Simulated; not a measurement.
**C₂HNO: one molecule under many settings**

How do the results and run time of C₂HNO respond when the settings are drawn wide?

Program: an electronic-structure code, Gaussian basis. Level of theory: the settings change from run to run. These are calculated values, not measurements.

### 1 The molecule

The structure was relaxed beforehand with PBE0-D4 in a triple-zeta def2 set.

SMILES `N#CC=O`, 5 atoms, charge 0, spin multiplicity 1.

Atoms are counted from 1 here; the program's logs count them from 0.

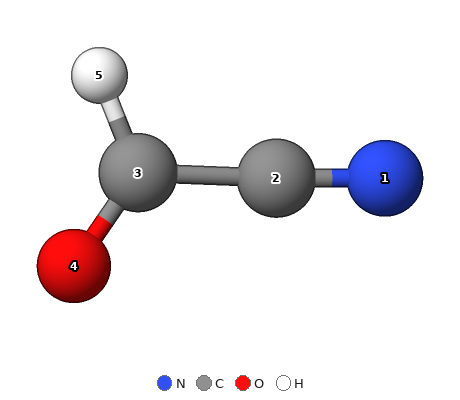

The geometry (nitrogen blue, carbon grey, oxygen red, hydrogen white); atoms are numbered from 1 in the order of the file.

### 2 RPA/6-31++G**

Set apart from the defaults: multiplicity 3, correlated electrons set to outside_noble_gas.

File in.yaml:

```yaml
crystal:
  periodic: [false, false, false]
  atoms:
    - {symbol: N, position_ang: [0.464081, -1.171133, 1.581603]}
    - {symbol: C, position_ang: [0.184297, -0.522575, 0.673947]}
    - {symbol: C, position_ang: [-0.122891, 0.328968, -0.479489]}
    - {symbol: O, position_ang: [-1.160926, 0.261847, -1.067175]}
    - {symbol: H, position_ang: [0.685340, 1.029193, -0.750286]}
basis:
  gaussian: {orbitals: "6-31++G**"}
magnetization: {spin_polarized: true, initial_magnetization: 2}
hamiltonian: {xc: {name: HF}}
correlation: {method: rpa, electrons: outside_noble_gas}
```

Command:

```
$ dft run in.yaml --threads 2 --pin off --events-out ev --progress --plain --max-ram 4352MiB
```

Standard output:

```text
Functional definition: HF
  name "HF"
  cite "Fock, Z. Phys. 61, 126 (1930) doi:10.1007/BF01340294"
  parent pbe
  exchange = exact_x
  correlation = 0
735 factors; integrals over basis functions are off by at most 8.9e-4 eV
mean field evaluation 1: about -5587.2513 eV, gradient 2.5e1 eV
mean field evaluation 2: about -5587.3605 eV, gradient 2.5e1 eV
mean field evaluation 4: about -5591.5445 eV, gradient 5.5e0 eV
mean field evaluation 8: about -5592.2247 eV, gradient 4.3e-1 eV
mean field evaluation 16: about -5592.2466 eV, gradient 9.2e-4 eV
mean field evaluation 32: about -5590.3386 eV, gradient 4.2e-1 eV
mean field -5592.24656481 eV, -205.5112706961 hartree, gradient 2.3e-6 eV, S^2 2.105830; 5 other end points of the search recorded, 0 dependent functions left out
4 core orbitals not correlated: weight in the atoms' cores, before any rotation towards them, 1.000 or more for the frozen orbitals, at most 0.000 for the correlated occupied ones
reference -5592.24656481 eV, -205.5112706961 hartree; 11, 9 occupied and 67, 69 virtual orbitals, 735 factors
Total energy: -5607.99010096 eV, -206.0898349779 hartree
```

Wall time 1.5 s (2 threads of Arm Neoverse V2, shared host).

⟨S²⟩ 2.106. The spin excess of 0.11 shows a contaminated determinant.

### 3 PBE0/STO-3G

This run has multiplicity 3, D4 dispersion.

Changes to in.yaml since step 2:

```diff
@@ -9,5 +9,4 @@
 basis:
-  gaussian: {orbitals: "6-31++G**"}
+  gaussian: {orbitals: STO-3G}
 magnetization: {spin_polarized: true, initial_magnetization: 2}
-hamiltonian: {xc: {name: HF}}
-correlation: {method: rpa, electrons: outside_noble_gas}
+hamiltonian: {xc: {name: PBE0}, dispersion: d4}
```

Launched as before.

Standard output:

```text
Functional definition: PBE0
  name "PBE0"
  cite "Adamo & Barone, J. Chem. Phys. 110, 6158 (1999) doi:10.1063/1.478522"
  cite "Perdew, Burke & Ernzerhof, Phys. Rev. Lett. 77, 3865 (1996) doi:10.1103/PhysRevLett.77.3865"
  parent pbe
  parameter a = 0.25
  parameter kappa = 0.804
  parameter beta = 0.06672455060314922
  exchange = (1 - a)*pbe_x(kappa = kappa, mu = beta*pi^2/3) + a*exact_x
  correlation = pbe_c(beta = beta)
295 factors; integrals over basis functions are off by at most 2.4e-5 eV
mean field evaluation 1: about -5538.5974 eV, gradient 2.4e1 eV
mean field evaluation 2: about -5501.9366 eV, gradient 7.4e1 eV
mean field evaluation 4: about -5542.3610 eV, gradient 3.2e0 eV
mean field evaluation 8: about -5542.4086 eV, gradient 1.4e-1 eV
mean field evaluation 16: about -5542.4089 eV, gradient 3.7e-5 eV
mean field -5542.40885260 eV, -203.6797685536 hartree, gradient 3.7e-5 eV, S^2 2.007977; 0 other end points of the search recorded, 0 dependent functions left out
reference -5542.40886131 eV, -203.6797688735 hartree; 15, 13 occupied and 6, 8 virtual orbitals, 295 factors
Total energy: -5542.46545955 eV, -203.6818488204 hartree
```

Run time: 0.4 s. Hardware: 2 threads of Arm Neoverse V2, shared host.

⟨S²⟩ 2.008.

### 4 B2GP-PLYP/def2-SVPD

Options: unrestricted orbitals.

Changes to in.yaml since step 3:

```diff
@@ -9,4 +9,5 @@
 basis:
-  gaussian: {orbitals: STO-3G}
-magnetization: {spin_polarized: true, initial_magnetization: 2}
-hamiltonian: {xc: {name: PBE0}, dispersion: d4}
+  gaussian: {orbitals: def2-SVPD}
+magnetization: {spin_polarized: true, initial_magnetization: 0}
+hamiltonian: {xc: {name: B2GP-PLYP}}
+output: {forces: true}
```

The command is unchanged.

Standard output, shortened:

```text
Functional definition: B2GP-PLYP
  name "B2GP-PLYP"
  cite "Karton, Tarnopolsky, Lamère, Schatz & Martin, J. Phys. Chem. A 112, 12868 (2008) doi:10.1021/jp801805p"
  cite "Becke, Phys. Rev. A 38, 3098 (1988) doi:10.1103/PhysRevA.38.3098"
  cite "Lee, Yang & Parr, Phys. Rev. B 37, 785 (1988) doi:10.1103/PhysRevB.37.785"
[...]
904 factors; integrals over basis functions are off by at most 6.7e-4 eV
[...]
mean field -5608.29237700 eV, -206.1009434178 hartree, gradient 6.7e-6 eV, S^2 0.000000; 2 other end points of the search recorded, 0 dependent functions left out
4 core orbitals not correlated: weight in the atoms' cores, before any rotation towards them, 1.000 or more for the frozen orbitals, at most 0.000 for the correlated occupied ones
reference -5608.29248389 eV, -206.1009473457 hartree; 10, 10 occupied and 77, 77 virtual orbitals, 904 factors
second order -19.41753719 eV of doubles, -0.00000000 eV of singles
[...]
Total energy: -5615.28279728 eV, -206.3578366246 hartree
Atom 0 at     0.464081    -1.171133     1.581603 Å, force     0.440941    -1.016906     1.424706 eV/Å
Atom 1 at     0.184297    -0.522575     0.673947 Å, force    -0.379490     0.839867    -1.186509 eV/Å
Atom 2 at    -0.122891     0.328968    -0.479489 Å, force     0.610121     0.105299     0.271418 eV/Å
Atom 3 at    -1.160926     0.261847    -1.067175 Å, force    -0.746326    -0.024402    -0.449321 eV/Å
Atom 4 at     0.685340     1.029193    -0.750286 Å, force     0.074755     0.096142    -0.060293 eV/Å
Dipole moment:     0.274609     0.367111    -0.237198 e Å
```

Run time: 6.5 s. Hardware: 2 threads of Arm Neoverse V2, shared host.

Largest force 1.805 eV/Å, dipole 2.48 D, ⟨S²⟩ 0.000.

### 5 RPBE/def2-SVPD

Options: multiplicity 3, high accuracy.

Changes to in.yaml since step 4:

```diff
@@ -10,4 +10,5 @@
   gaussian: {orbitals: def2-SVPD}
-magnetization: {spin_polarized: true, initial_magnetization: 0}
-hamiltonian: {xc: {name: B2GP-PLYP}}
+magnetization: {spin_polarized: true, initial_magnetization: 2}
+hamiltonian: {xc: {name: RPBE}}
+accuracy: high
 output: {forces: true}
```

The command is unchanged.

Standard output, shortened:

```text
Functional definition: RPBE
  name "RPBE"
  cite "Hammer, Hansen & Nørskov, Phys. Rev. B 59, 7413 (1999) doi:10.1103/PhysRevB.59.7413"
  cite "Perdew, Burke & Ernzerhof, Phys. Rev. Lett. 77, 3865 (1996) doi:10.1103/PhysRevLett.77.3865"
[...]
1818 factors; integrals over basis functions are off by at most 2.8e-9 eV
[...]
mean field -5618.91768087 eV, -206.4914161326 hartree, gradient 6.9e-8 eV, S^2 2.005354; 3 other end points of the search recorded, 0 dependent functions left out
[...]
reference -5618.91768450 eV, -206.4914162662 hartree; 15, 13 occupied and 76, 78 virtual orbitals, 1818 factors
Total energy: -5618.91768450 eV, -206.4914162662 hartree
Atom 0 at     0.464081    -1.171133     1.581603 Å, force     1.052171    -2.521849     3.506669 eV/Å
Atom 1 at     0.184297    -0.522575     0.673947 Å, force    -1.201075     3.297168    -4.473408 eV/Å
Atom 2 at    -0.122891     0.328968    -0.479489 Å, force     6.335644    -0.992387     5.162981 eV/Å
Atom 3 at    -1.160926     0.261847    -1.067175 Å, force    -6.409277    -0.174618    -3.898155 eV/Å
Atom 4 at     0.685340     1.029193    -0.750286 Å, force     0.222537     0.391687    -0.298088 eV/Å
Dipole moment:     0.068088     0.436781    -0.447455 e Å
```

Run time: 5.5 s. Hardware: 2 threads of Arm Neoverse V2, shared host.

Largest force 8.233 eV/Å, dipole 3.02 D, ⟨S²⟩ 2.005.

### 6 PBE0-DH/cc-pVTZ

Options: the search for lower states set to light.

Changes to in.yaml since step 5:

```diff
@@ -9,6 +9,5 @@
 basis:
-  gaussian: {orbitals: def2-SVPD}
-magnetization: {spin_polarized: true, initial_magnetization: 2}
-hamiltonian: {xc: {name: RPBE}}
-accuracy: high
+  gaussian: {orbitals: cc-pVTZ}
+hamiltonian: {xc: {name: PBE0-DH}}
+scf: {lower_state_search: light}
 output: {forces: true}
```

Same command.

Standard output, shortened:

```text
Functional definition: PBE0-DH
  name "PBE0-DH"
  cite "Brémond & Adamo, J. Chem. Phys. 135, 024106 (2011) doi:10.1063/1.3604569"
  cite "Perdew, Burke & Ernzerhof, Phys. Rev. Lett. 77, 3865 (1996) doi:10.1103/PhysRevLett.77.3865"
[...]
799 factors; integrals over basis functions are off by at most 7.8e-4 eV
[...]
mean field -5617.96763876 eV, -206.4565027292 hartree, gradient 3.8e-6 eV, S^2 0.000000; 0 other end points of the search recorded, 0 dependent functions left out
4 core orbitals not correlated: weight in the atoms' cores, before any rotation towards them, 1.000 or more for the frozen orbitals, at most 0.000 for the correlated occupied ones
reference -5617.96764989 eV, -206.4565031382 hartree; 10, 10 occupied and 120, 120 virtual orbitals, 799 factors
second order -24.33320891 eV of doubles, -0.00000000 eV of singles
[...]
Total energy: -5621.00930100 eV, -206.5682817549 hartree
Atom 0 at     0.464081    -1.171133     1.581603 Å, force    -0.035334     0.087820    -0.121159 eV/Å
Atom 1 at     0.184297    -0.522575     0.673947 Å, force     0.008389    -0.059242     0.071753 eV/Å
Atom 2 at    -0.122891     0.328968    -0.479489 Å, force    -0.063266     0.087778    -0.139073 eV/Å
Atom 3 at    -1.160926     0.261847    -1.067175 Å, force     0.242432     0.008834     0.144974 eV/Å
Atom 4 at     0.685340     1.029193    -0.750286 Å, force    -0.152222    -0.125190     0.043505 eV/Å
Dipole moment:     0.264166     0.366758    -0.243474 e Å
```

Wall time 4.6 s (2 threads of Arm Neoverse V2, shared host).

Largest force 0.283 eV/Å, dipole 2.47 D.

### 7 LC-wPBE/cc-pVDZ

Options: charge -1, multiplicity 2, finite nuclei.

Changes to in.yaml since step 6:

```diff
@@ -9,5 +9,6 @@
 basis:
-  gaussian: {orbitals: cc-pVTZ}
-hamiltonian: {xc: {name: PBE0-DH}}
-scf: {lower_state_search: light}
+  gaussian: {orbitals: cc-pVDZ, nuclear_model: gaussian}
+total_charge: -1
+magnetization: {spin_polarized: true, initial_magnetization: 1}
+hamiltonian: {xc: {name: LC-wPBE}}
 output: {forces: true}
```

Launched as before.

Standard output, shortened:

```text
Functional definition: LC-wPBE
  name "LC-wPBE"
  cite "Vydrov & Scuseria, J. Chem. Phys. 125, 234109 (2006) doi:10.1063/1.2409292"
  cite "Heyd & Scuseria, J. Chem. Phys. 120, 7274 (2004) doi:10.1063/1.1668634"
  cite "Ernzerhof & Perdew, J. Chem. Phys. 109, 3313 (1998) doi:10.1063/1.476928"
  cite "Perdew, Burke & Ernzerhof, Phys. Rev. Lett. 77, 3865 (1996) doi:10.1103/PhysRevLett.77.3865"
  parent pbe
[...]
751 factors; their error is unknown
194 factors; integrals over basis functions are off by at most 1.7e-5 eV
[...]
mean field -5622.13453797 eV, -206.6096334509 hartree, gradient 1.4e-5 eV, S^2 0.761477; 0 other end points of the search recorded, 0 dependent functions left out
[...]
reference -5622.13453798 eV, -206.6096334510 hartree; 15, 14 occupied and 46, 47 virtual orbitals, 751 factors
Total energy: -5622.13453798 eV, -206.6096334510 hartree
Atom 0 at     0.464081    -1.171133     1.581603 Å, force     0.777618    -2.060566     2.812902 eV/Å
Atom 1 at     0.184297    -0.522575     0.673947 Å, force    -0.505660     2.895083    -3.577353 eV/Å
Atom 2 at    -0.122891     0.328968    -0.479489 Å, force     4.867314    -0.986968     4.218837 eV/Å
Atom 3 at    -1.160926     0.261847    -1.067175 Å, force    -5.689244    -0.123493    -3.495608 eV/Å
Atom 4 at     0.685340     1.029193    -0.750286 Å, force     0.549972     0.275945     0.041222 eV/Å
Dipole moment:     0.152263     0.193691    -0.120431 e Å
```

It took 1.4 s on 2 threads of Arm Neoverse V2, shared host.

Largest force 6.678 eV/Å, ⟨S²⟩ 0.761.

### 8 BHLYP/STO-3G

Options: D3(BJ) with three-body dispersion.

Changes to in.yaml since step 7:

```diff
@@ -9,6 +9,4 @@
 basis:
-  gaussian: {orbitals: cc-pVDZ, nuclear_model: gaussian}
-total_charge: -1
-magnetization: {spin_polarized: true, initial_magnetization: 1}
-hamiltonian: {xc: {name: LC-wPBE}}
+  gaussian: {orbitals: STO-3G}
+hamiltonian: {xc: {name: BHLYP}, dispersion: d3bjatm}
 output: {forces: true}
```

Launched as before.

Standard output, shortened:

```text
Functional definition: BHLYP
  name "BHLYP"
  cite "Becke, J. Chem. Phys. 98, 1372 (1993) doi:10.1063/1.464304"
  cite "Becke, Phys. Rev. A 38, 3098 (1988) doi:10.1103/PhysRevA.38.3098"
  cite "Lee, Yang & Parr, Phys. Rev. B 37, 785 (1988) doi:10.1103/PhysRevB.37.785"
[...]
295 factors; integrals over basis functions are off by at most 2.4e-5 eV
[...]
mean field -5548.06086886 eV, -203.8874763198 hartree, gradient 9.4e-6 eV, S^2 0.000000; 0 other end points of the search recorded, 0 dependent functions left out
[...]
reference -5548.06094293 eV, -203.8874790417 hartree; 14, 14 occupied and 7, 7 virtual orbitals, 295 factors
Total energy: -5548.15932989 eV, -203.8910946961 hartree
Atom 0 at     0.464081    -1.171133     1.581603 Å, force     1.003965    -2.540057     3.496334 eV/Å
Atom 1 at     0.184297    -0.522575     0.673947 Å, force    -0.433475     1.864399    -2.372511 eV/Å
Atom 2 at    -0.122891     0.328968    -0.479489 Å, force     3.125531     0.605957     1.315643 eV/Å
Atom 3 at    -1.160926     0.261847    -1.067175 Å, force    -4.121513    -0.162241    -2.450580 eV/Å
Atom 4 at     0.685340     1.029193    -0.750286 Å, force     0.425492     0.231942     0.011113 eV/Å
Dipole moment:     0.124715     0.316989    -0.276622 e Å
```

Wall time 0.35 s (2 threads of Arm Neoverse V2, shared host).

Largest force 4.798 eV/Å, dipole 2.11 D.

### 9 MP2/cc-pVTZ

Set apart from the defaults: atoms shaken by 0.08 Å, density fitting with cc-pVTZ-jkfit, a grid of angular degree 23.

File in.yaml:

```yaml
crystal:
  periodic: [false, false, false]
  atoms:
    - {symbol: N, position_ang: [0.457337, -1.143547, 1.654727]}
    - {symbol: C, position_ang: [0.210021, -0.485464, 0.690758]}
    - {symbol: C, position_ang: [-0.135574, 0.293985, -0.460210]}
    - {symbol: O, position_ang: [-1.257367, 0.165034, -1.161782]}
    - {symbol: H, position_ang: [0.847589, 1.011152, -0.787038]}
basis:
  gaussian: {orbitals: cc-pVTZ, fitting: {mean_field: cc-pVTZ-jkfit}, final_grid: {core_spheres: 8, valence_spheres: 7, degree: 23}}
hamiltonian: {xc: {name: HF}}
correlation: {method: mp2}
output: {forces: true}
```

The command is unchanged.

Standard output, shortened:

```text
Functional definition: HF
  name "HF"
  cite "Fock, Z. Phys. 61, 126 (1930) doi:10.1007/BF01340294"
  parent pbe
[...]
346 factors; integrals over basis functions are off by at most 7.0e-1 eV
[...]
mean field -5594.70925970 eV, -205.6017730638 hartree, gradient 2.8e-6 eV, S^2 0.000000; 1 other end points of the search recorded, 0 dependent functions left out; unrestricted orbitals would lower it
[...]
4 core orbitals not correlated: weight in the atoms' cores, before any rotation towards them, 1.000 or more for the frozen orbitals, at most 0.000 for the correlated occupied ones
reference -5594.70925970 eV, -205.6017730638 hartree; 10, 10 occupied and 120, 120 virtual orbitals, 346 factors
second order -20.35661797 eV of doubles, -0.00000000 eV of singles
[...]
Total energy: -5615.06587767 eV, -206.3498649761 hartree
Atom 0 at     0.457337    -1.143547     1.654727 Å, force    -0.234297     1.037105    -1.470876 eV/Å
Atom 1 at     0.210021    -0.485464     0.690758 Å, force    -0.379923    -1.402521     1.832528 eV/Å
Atom 2 at    -0.135574     0.293985    -0.460210 Å, force    -1.810335     1.280945    -4.551804 eV/Å
Atom 3 at    -1.257367     0.165034    -1.161782 Å, force     5.527652     0.729416     3.647338 eV/Å
Atom 4 at     0.847589     1.011152    -0.787038 Å, force    -3.103097    -1.644944     0.542815 eV/Å
Dipole moment:     0.276167     0.323168    -0.189978 e Å
```

Run time: 1.1 s. Hardware: 2 threads of Arm Neoverse V2, shared host.

Largest force 6.663 eV/Å, dipole 2.24 D.

### 10 HSE06/def2-TZVP

This run has atoms shaken by 0.15 Å, D3(BJ) with three-body dispersion, the search for lower states set to full.

File in.yaml:

```yaml
crystal:
  periodic: [false, false, false]
  atoms:
    - {symbol: N, position_ang: [0.498034, -1.416384, 1.453309]}
    - {symbol: C, position_ang: [0.441569, -0.788814, 0.753047]}
    - {symbol: C, position_ang: [-0.076074, 0.379764, -0.345337]}
    - {symbol: O, position_ang: [-1.059759, -0.001907, -1.340327]}
    - {symbol: H, position_ang: [0.553975, 1.154202, -0.726082]}
basis:
  gaussian: {orbitals: def2-TZVP}
hamiltonian: {xc: {name: HSE06}, dispersion: d3bjatm}
scf: {lower_state_search: full}
output: {forces: true}
```

The command is unchanged.

Standard output, shortened:

```text
Functional definition: HSE06
  name "HSE06"
  cite "Heyd, Scuseria & Ernzerhof, J. Chem. Phys. 118, 8207 (2003) doi:10.1063/1.1564060"
  cite "Krukau, Vydrov, Izmaylov & Scuseria, J. Chem. Phys. 125, 224106 (2006) doi:10.1063/1.2404663"
  cite "Heyd & Scuseria, J. Chem. Phys. 120, 7274 (2004) doi:10.1063/1.1668634"
  cite "Ernzerhof & Perdew, J. Chem. Phys. 109, 3313 (1998) doi:10.1063/1.476928"
  cite "Perdew, Burke & Ernzerhof, Phys. Rev. Lett. 77, 3865 (1996) doi:10.1103/PhysRevLett.77.3865"
  parent pbe
[...]
  # The whole range is PBE's own exchange, as in plane waves. The composition of these papers is wPBEh.
[...]
710 factors; their error is unknown
55 factors; integrals over basis functions are off by at most 5.0e-7 eV
[...]
mean field -5613.93318807 eV, -206.3082394009 hartree, gradient 1.0e-5 eV, S^2 0.000000; 1 other end points of the search recorded, 0 dependent functions left out
[...]
reference -5613.93321539 eV, -206.3082404052 hartree; 14, 14 occupied and 116, 116 virtual orbitals, 710 factors
Total energy: -5613.97725456 eV, -206.3098588146 hartree
Atom 0 at     0.498034    -1.416384     1.453309 Å, force     3.754780   -34.844623    38.514963 eV/Å
Atom 1 at     0.441569    -0.788814     0.753047 Å, force    -5.797651    38.362898   -41.136535 eV/Å
Atom 2 at    -0.076074     0.379764    -0.345337 Å, force    -4.921424    -7.002398    -5.856577 eV/Å
Atom 3 at    -1.059759    -0.001907    -1.340327 Å, force     6.489090     2.557232     7.691105 eV/Å
Atom 4 at     0.553975     1.154202    -0.726082 Å, force     0.475204     0.926891     0.787045 eV/Å
Dipole moment:     0.314802     0.570113    -0.136307 e Å
```

Wall time 1.8 s (2 threads of Arm Neoverse V2, shared host).

Largest force 56.547 eV/Å, dipole 3.20 D.

### 11 The runs in one table

```csv
level,charge,multiplicity,geometry,functions,energy (eV),time
RPA/6-31++G**,0,3,relaxed,82,-5607.990,1.5 s
PBE0/STO-3G,0,3,relaxed,21,-5542.465,0.4 s
B2GP-PLYP/def2-SVPD,0,1,relaxed,91,-5615.283,6.5 s
RPBE/def2-SVPD,0,3,relaxed,91,-5618.918,5.5 s
PBE0-DH/cc-pVTZ,0,1,relaxed,134,-5621.009,4.6 s
LC-wPBE/cc-pVDZ,-1,2,relaxed,61,-5622.135,1.4 s
BHLYP/STO-3G,0,1,relaxed,21,-5548.159,0.35 s
MP2/cc-pVTZ,0,1,shaken,134,-5615.066,1.1 s
HSE06/def2-TZVP,0,1,shaken,130,-5613.977,1.8 s
```

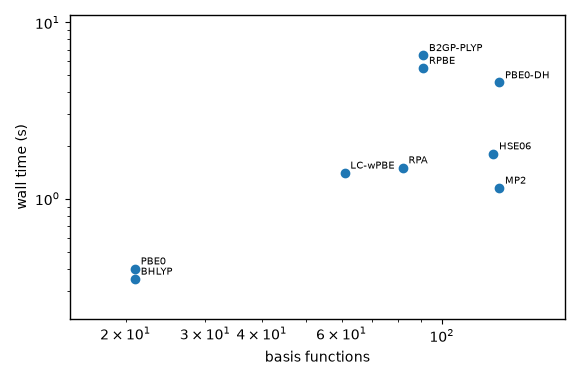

Wall time against the number of basis functions (shared host).

### 12 Summary of results

| quantity | value |
| --- | --- |
| runs | 9 |
| quickest | BHLYP/STO-3G, 0.35 s |
| slowest | B2GP-PLYP/def2-SVPD, 6.5 s |
| spread of total energies, same state and geometry | 72.8 eV |
| dipole, same state and geometry | 2.11 to 2.48 D |

In words: B2GP-PLYP/def2-SVPD took 19 times as long as BHLYP/STO-3G. The jobs differ in tasks and options as well as level. The totals spread over 73 eV; they can't be compared across methods or bases. At the PBE0-D4/def2-TZVP geometry and in the same state, runs without warnings or point charges leave forces up to 4.80 eV/Å (BHLYP/STO-3G), against 56.5 eV/Å where the atoms were moved. At that geometry and state the dipole changes by 18 % between the lowest and highest value.
